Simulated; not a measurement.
## Geometry relaxation of ScAl₃ (part 1 of 2)

System: ScAl₃ (4 atoms in the cell).
Method: DFT LDA, scalar-relativistic, plane waves, PAW, no spin polarisation.

The structure derives from a Materials Project entry. It belongs to a series of runs on one base structure; here: relaxed at 7 GPa. Figures and captions count atoms from 1; the log counts them from 0 in places.

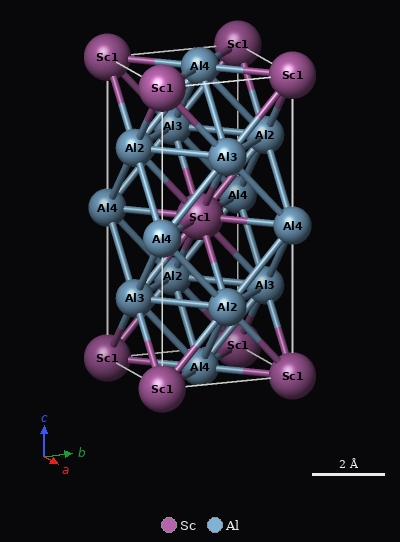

**Figure 1.** The input geometry (ball-and-stick view of the cell 2 times as large as that of the calculation, set on its symmetry axes, seen slightly off an axis; atoms are numbered from 1 in the order of the input). Near neighbours in the crystal (not all of them lie inside the picture): Sc has 12 Al at 2.80 to 2.93 Å; Al has 8 Al at 2.80 to 2.93 Å and 4 Sc at 2.80 to 2.93 Å.

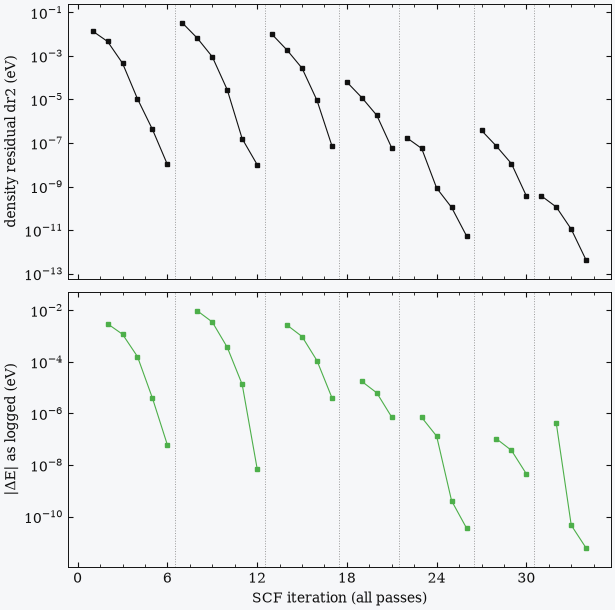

**Figure 2.** Convergence of the self-consistent field: density residual dr2 and size of the energy change against the SCF iteration. The dotted lines part the SCF passes of the relaxation: geometry steps, rejected trials and re-solves on a re-selected basis. The 7 passes take 4 to 6 iterations each, 34 in all.

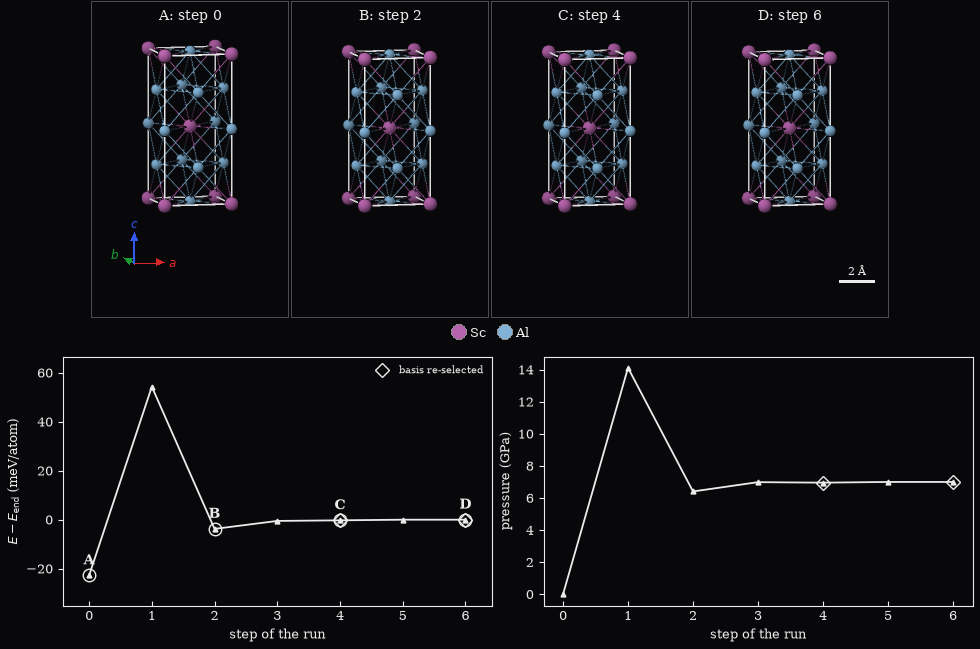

**Figure 3.** Frames of the relaxation (ball-and-stick view of the cell 2 times as large as that of the calculation, set on its symmetry axes, seen slightly off an axis) above the curves, on which the letters mark them (the first geometry is step 0 here and step 1 in the log).

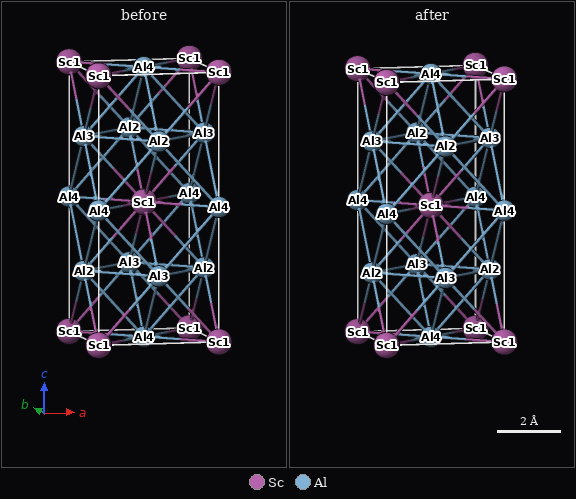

**Figure 4.** Before (left) and after (right) the relaxation, at one scale (ball-and-stick view of the cell 2 times as large as that of the calculation, set on its symmetry axes, seen slightly off an axis). No atom moves by more than 0.005 Å relative to the cell. The drawn cell changes as follows: a = b 3.954 → 3.872 Å (−2.1 %), c 8.663 → 8.450 Å (−2.5 %); the volume changes by −6.5 %. Distances before and after: Al2–Al4 2.933 → 2.865 Å, Sc1–Al2 2.933 → 2.865 Å, Sc1–Al4 2.796 → 2.738 Å, Al2–Al3 2.796 → 2.738 Å. The space group stays I4/mmm (No. 139). After 4 geometry steps the energy has risen by 22.7 meV per atom. With the target pressure of 7 GPa, the enthalpy E + pV changes by −25.4 meV per atom. All forces vanish by symmetry, so only the cell relaxes. Pressure: 0.00 GPa at the start and 7.00 GPa at the end. 1 further SCF at an unchanged geometry re-selected the plane-wave basis for the new cell. The energy change given includes the shifts at the re-selections in mid-walk, which come without any move. A last SCF at the same geometry on a re-selected plane-wave basis shifts the energy by +0.0 meV per atom. (Atoms are counted from 1 in the order of the input.)

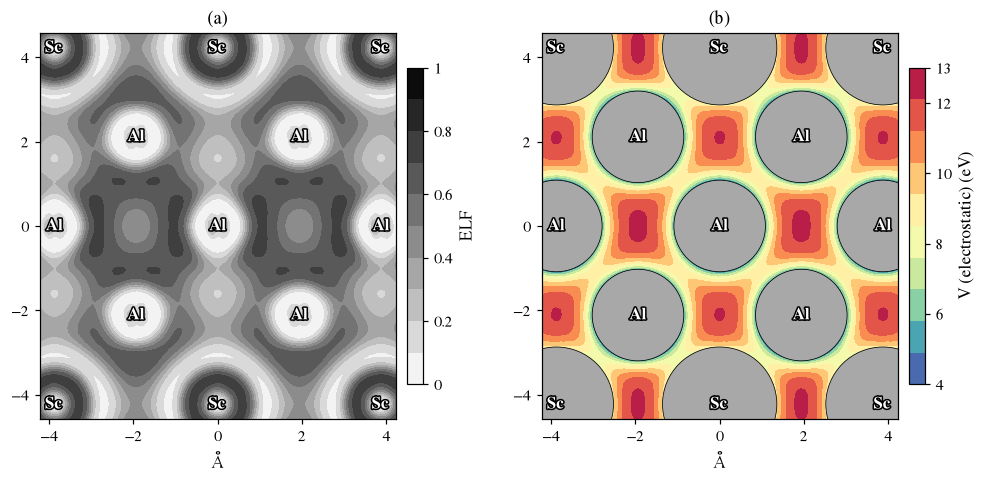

**Figure 5.** (a) electron localisation function; (b) electrostatic potential (local pseudopotential plus Hartree) felt by an electron on the (100) plane of the conventional cell. Grey discs, where drawn, cover atomic cores. Sc–Al (2.87 Å): the ELF is about 0.30 at the midpoint; no shared electron pair. Al–Al (2.87 Å): the ELF peaks at about 0.65 between the atoms. The strong features right at Sc lie inside the PAW spheres (semicore, d or f shells) and say nothing about bonding. Outside the cores the potential energy rises away from the atoms and is highest about 1.9 Å from the nearest atoms; outside the discs it spans about 7 eV, and its zero is arbitrary. The fields are those of the smooth PAW valence density.

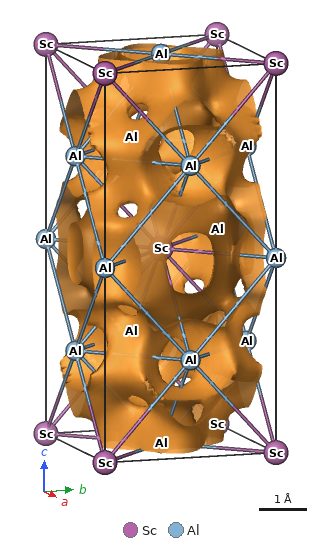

**Figure 6.** Isosurface of the electron localisation function at 0.6 (orange), seen slightly off an axis. Core shells and regions of very low density are left out. Sticks mark near contacts. The outline is the cell set on symmetry axes. Along the contacts the grid gives the following. Sc–Al (2.74 Å): the ELF is about 0.25 at the midpoint (no shared electron pair). Al–Al (2.74 Å): the ELF peaks at about 0.75 between the atoms (a shared electron pair).

The input that produced these results follows, with the program's output.

## The input
```yaml
crystal:
  lattice:
    - [-1.977249127, 1.977249127, 4.3314568129]
    - [1.977249127, -1.977249127, 4.3314568129]
    - [1.977249127, 1.977249127, -4.3314568129]
  atoms:
    - { symbol: Sc, position: [0.0, 0.0, 0.0] }
    - { symbol: Al, position: [0.75, 0.25, 0.5] }
    - { symbol: Al, position: [0.25, 0.75, 0.5] }
    - { symbol: Al, position: [0.5, 0.5, 0.0] }
basis:
  ecutwfc: 420
kpoints:
  mp_grid: { grid: [14, 14, 14] }
hamiltonian:
  xc: lda
scf:
  occupations: { method: fermi_dirac, width: 0.15 }
output:
  forces: true
  stress: true
  eigenvalues: true
  write_density: true
  write_potential: true
  elf: true
  volumetric_format: npy
relax:
  adjacent_minimum: "off"
  f_tol: 0.001
  max_steps: 60
  cell: { stress_tol: 0.02, p_target: 7.0 }
```

Launch command:
```bash
dft run input.yaml --threads 1 --pin off --max-ram 3072MiB --backend cpu --events-out ev --progress --plain --runs-dir out
```

## Log
```
band count auto-derived: 15 (N_el = 20.0; filled up to band 10; 14 by the electrons, moments and atoms)
Engine: dft, x86_64-unknown-linux-gnu
Pseudopotentials: kind: paw
Pseudopotential: Sc, paw, valence charge 11, recommended cutoff 420 eV (normal), Sc.paw
Pseudopotential: Al, paw, valence charge 3, recommended cutoff 420 eV (normal), Al.paw
Functional definition: SPW92
  exchange = slater_x
  correlation = pw_c
Crystal: 4 atoms, lattice volume = 67.736 Å³
Basis set: ecut = 420 eV, 1355 PW (Γ)
Bands: 15, of which v1, the nominal top of the filled ones, is band 10 counted from 1 (9 counted from 0)
Symmetry: 16 space group operations
Space group: I4/mmm (ITA 139), of the structure as read, at distance tolerance 4.1e-5 Å
k-points: 244 of 2744
Non-local potential: Sc, projectors of the file, l = 0: 3, l = 1: 2, l = 2: 3, l = 3: 1
Non-local potential: Al, projectors of the file, l = 0: 2, l = 1: 2, l = 2: 1
PAW form: soft (Blöchl's): semilocal exchange-correlation on the pseudo side does not see the compensation charge
PAW frozen core: Sc, regenerated for the run's functional, and the local potential with it (the file was generated under x = pbe(κ = 0.804, μ = 0.2195149727645171), c = pbe(β = 0.06672455060314922))
PAW frozen core: Al, regenerated for the run's functional, and the local potential with it (the file was generated under x = pbe(κ = 0.804, μ = 0.2195149727645171), c = pbe(β = 0.06672455060314922))
PAW one-centre angular grid: Sc, 590 points (default); XC on 64 Gauss nodes
PAW one-centre angular grid: Al, 110 points (default); XC on 64 Gauss nodes
Initial density: superposition of atomic densities (neutral atoms: chi_scale 0, normalization atom), corrected by the library's trained network
Initial wavefunctions: pseudopotential atomic-orbital guess
Functional: x = slater, c = lda
SCF iter   1: F=—  HF=-3629.306619 eV  |F-HF|=—  |Δ(HF+E_count)|=         —  Δρ=4.36e-3  dr2=1.38e-2  ethr=1.77e-3  ⟨swp⟩=5.4  Hψ=21367  notcnv=0
preconditioner: auto → Kerker (q_TF=auto, 2.226 Å⁻¹)  [metal: Δε(μ)=0.005 eV  Ē_g=5.797 eV  σ=0.150 eV  W_gap=0.01  n_scr=10 (ndim 8)  ℏωp=15.6 eV  f_vac=0.000  D(μ)=2.11/eV (n_scr^D=14)]
SCF iter   2: F=—  HF=-3629.303641 eV  |F-HF|=—  |Δ(HF+E_count)|=   2.98e-3  Δρ=2.35e-3  dr2=4.59e-3  ethr=6.89e-5  ⟨swp⟩=1.0  Hψ=5612  notcnv=0
SCF iter   3: F=—  HF=-3629.302473 eV  |F-HF|=—  |Δ(HF+E_count)|=   1.17e-3  Δρ=7.65e-4  dr2=4.61e-4  ethr=2.29e-5  ⟨swp⟩=2.0  Hψ=4885  notcnv=0
SCF iter   4: F=—  HF=-3629.302315 eV  |F-HF|=—  |Δ(HF+E_count)|=   1.59e-4  Δρ=1.28e-4  dr2=1.07e-5  ethr=2.30e-6  ⟨swp⟩=2.8  Hψ=6169  notcnv=0
SCF iter   5: F=—  HF=-3629.302311 eV  |F-HF|=—  |Δ(HF+E_count)|=   3.91e-6  Δρ=2.24e-5  dr2=4.22e-7  ethr=5.37e-8  ⟨swp⟩=2.5  Hψ=5084  notcnv=0
SCF iter   6: F=-3629.302311 eV  HF=-3629.302311 eV  |F-HF|=6.14e-9  |Δ(HF+E_count)|=   5.96e-8  Δρ=3.10e-6  dr2=1.03e-8  ethr=5.00e-10  ⟨swp⟩=8.0  Hψ=22445  notcnv=0
SCF 1 converged in 6 iterations: F = -3629.302311 eV  dr2 = 1.03e-8
  greatest PAW one-centre occupation: 0.998 electrons in one spin orbital (limit 2), on the Sc atom at site 0 (counted from 0), in its partial waves of l = 0
relax step   1: F+E_penalty+E_count = -3629.30231065 eV  Δ(F+E_penalty+E_count) = +0.000e0 eV  max|allowed force component| = 9.541e-18 eV/Å  Δτ_max = 0.0000 Å  P = +0.001 GPa  Ω = 67.736 Å³  (6 SCF iters, dr2 threshold 1.00e-7 eV, accepted)
Crystal: 4 atoms, lattice volume = 59.979 Å³
Basis set: ecut = 420 eV, 1153 PW (Γ)
Initial density: handed on by an earlier stage of this run
Initial wavefunctions: those handed on with the density
iter 1 solved again at ethr=1.63e-4 eV; its pass at ethr=3.10e-3 eV (dr2=3.26e-2 eV) is discarded
SCF iter   1: F=—  HF=-3629.007426 eV  |F-HF|=—  |Δ(HF+E_count)|=         —  Δρ=4.95e-3  dr2=3.26e-2  ethr=1.63e-4  ⟨swp⟩=1.0  Hψ=25790  notcnv=0
preconditioner: auto → Kerker (q_TF=auto, 2.272 Å⁻¹)  [metal: Δε(μ)=0.018 eV  Ē_g=6.207 eV  σ=0.150 eV  W_gap=0.03  n_scr=10 (ndim 8)  ℏωp=16.6 eV  f_vac=0.000  D(μ)=2.08/eV (n_scr^D=14)]
SCF iter   2: F=—  HF=-3628.997958 eV  |F-HF|=—  |Δ(HF+E_count)|=   9.47e-3  Δρ=2.40e-3  dr2=6.51e-3  ethr=1.63e-4  ⟨swp⟩=2.1  Hψ=4806  notcnv=0
SCF iter   3: F=—  HF=-3628.994462 eV  |F-HF|=—  |Δ(HF+E_count)|=   3.50e-3  Δρ=9.21e-4  dr2=9.15e-4  ethr=3.25e-5  ⟨swp⟩=1.8  Hψ=4735  notcnv=0
SCF iter   4: F=—  HF=-3628.994096 eV  |F-HF|=—  |Δ(HF+E_count)|=   3.66e-4  Δρ=2.09e-4  dr2=2.80e-5  ethr=4.57e-6  ⟨swp⟩=2.2  Hψ=4877  notcnv=0
SCF iter   5: F=—  HF=-3628.994083 eV  |F-HF|=—  |Δ(HF+E_count)|=   1.33e-5  Δρ=1.89e-5  dr2=1.57e-7  ethr=2.00e-9  ⟨swp⟩=6.8  Hψ=25296  notcnv=0
SCF iter   6: F=-3628.994083 eV  HF=-3628.994083 eV  |F-HF|=8.16e-9  |Δ(HF+E_count)|=   7.21e-9  Δρ=4.07e-6  dr2=1.02e-8  ethr=7.85e-10  ⟨swp⟩=5.0  Hψ=17988  notcnv=0
SCF 2 converged in 6 iterations: F = -3628.994083 eV  dr2 = 1.02e-8
relax step   2: F+E_penalty+E_count = -3628.99408263 eV  Δ(F+E_penalty+E_count) = +3.082e-1 eV  max|allowed force component| = 6.939e-18 eV/Å  Δτ_max = 0.0000 Å  P = +14.111 GPa  Ω = 59.979 Å³  energy of the carried Pulay correction = +2.591e-3 eV  (6 SCF iters, dr2 threshold 4.00e-7 eV, accepted)
Crystal: 4 atoms, lattice volume = 63.667 Å³
Basis set: ecut = 420 eV, 1275 PW (Γ)
iter 1 solved again at ethr=4.83e-5 eV; its pass at ethr=3.10e-3 eV (dr2=9.66e-3 eV) is discarded
SCF iter   1: F=—  HF=-3629.230105 eV  |F-HF|=—  |Δ(HF+E_count)|=         —  Δρ=2.61e-3  dr2=9.66e-3  ethr=4.83e-5  ⟨swp⟩=1.0  Hψ=26254  notcnv=0
preconditioner: auto → Kerker (q_TF=auto, 2.249 Å⁻¹)  [metal: Δε(μ)=0.002 eV  Ē_g=6.047 eV  σ=0.150 eV  W_gap=0.00  n_scr=10 (ndim 8)  ℏωp=16.1 eV  f_vac=0.000  D(μ)=2.05/eV (n_scr^D=14)]
SCF iter   2: F=—  HF=-3629.227452 eV  |F-HF|=—  |Δ(HF+E_count)|=   2.65e-3  Δρ=1.25e-3  dr2=1.85e-3  ethr=4.83e-5  ⟨swp⟩=2.0  Hψ=4187  notcnv=0
SCF iter   3: F=—  HF=-3629.226496 eV  |F-HF|=—  |Δ(HF+E_count)|=   9.56e-4  Δρ=4.91e-4  dr2=2.74e-4  ethr=9.26e-6  ⟨swp⟩=1.5  Hψ=4364  notcnv=0
SCF iter   4: F=—  HF=-3629.226385 eV  |F-HF|=—  |Δ(HF+E_count)|=   1.11e-4  Δρ=1.12e-4  dr2=9.11e-6  ethr=1.37e-6  ⟨swp⟩=2.3  Hψ=4929  notcnv=0
SCF iter   5: F=-3629.226381 eV  HF=-3629.226381 eV  |F-HF|=3.06e-8  |Δ(HF+E_count)|=   4.05e-6  Δρ=1.28e-5  dr2=7.43e-8  ethr=2.00e-9  ⟨swp⟩=5.6  Hψ=22149  notcnv=0
SCF 3 converged in 5 iterations: F = -3629.226381 eV  dr2 = 7.43e-8
relax step   3: F+E_penalty+E_count = -3629.22638058 eV  Δ(F+E_penalty+E_count) = -2.323e-1 eV  max|allowed force component| = 5.204e-18 eV/Å  Δτ_max = 0.0000 Å  P = +6.407 GPa  Ω = 63.667 Å³  energy of the carried Pulay correction = +1.326e-3 eV  (5 SCF iters, dr2 threshold 4.00e-7 eV, accepted)
Crystal: 4 atoms, lattice volume = 63.353 Å³
Basis set: ecut = 420 eV, 1251 PW (Γ)
iter 1 solved again at ethr=2.90e-7 eV; its pass at ethr=3.10e-3 eV (dr2=5.80e-5 eV) is discarded
```

The LDA cell relaxation behind this (4 atoms in its input) took 4 min of wall time on one thread of Intel Xeon at 2.5 GHz (Skylake/Cascade Lake), with a peak memory of 0.55 GiB. The host was shared, so the time is rough. The program was a development build.
